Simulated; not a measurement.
# The crystal structure of LiGaBr₄

LiGaBr₄, monoclinic, space group P2₁/c (No. 14), a = 7.359 Å, b = 6.951 Å, c = 13.565 Å and β = 93.0°. This is the relaxed structure, by PBEsol.

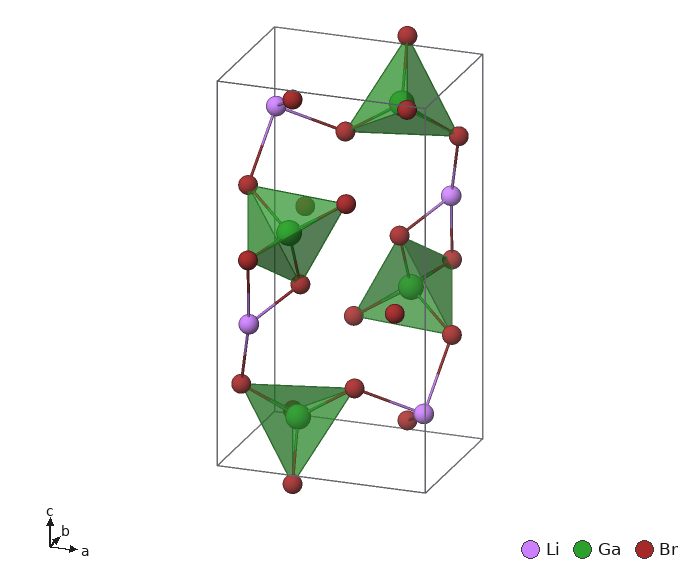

The Ga atoms sit inside the shaded polyhedra. Thin lines mark the conventional cell. Atoms beyond the cell are drawn where they complete the neighbours of those inside.

Each Li has six Br neighbours, 2.62–2.86 Å away, at the corners of a distorted octahedron. Around each Ga lie four Br, at the corners of a tetrahedron, 2.32–2.37 Å away. The LiBr₆ octahedra share edges and corners with one another. No two GaBr₄ tetrahedra have an atom in common. Taken together, the bonds run through the whole crystal in three dimensions.

With 4 formula units in a cell of 693.0 Å³ the density is 3.80 g/cm³. Whether LiGaBr₄ takes this structure at room conditions isn't tested here.

Measured cost: 42 s on 4 threads of AMD EPYC 9R45 (Zen 5), shared host (cell relaxation, PBEsol, LiGaBr4, 24 atoms, k-mesh 4×4×2, cutoff 420 eV).
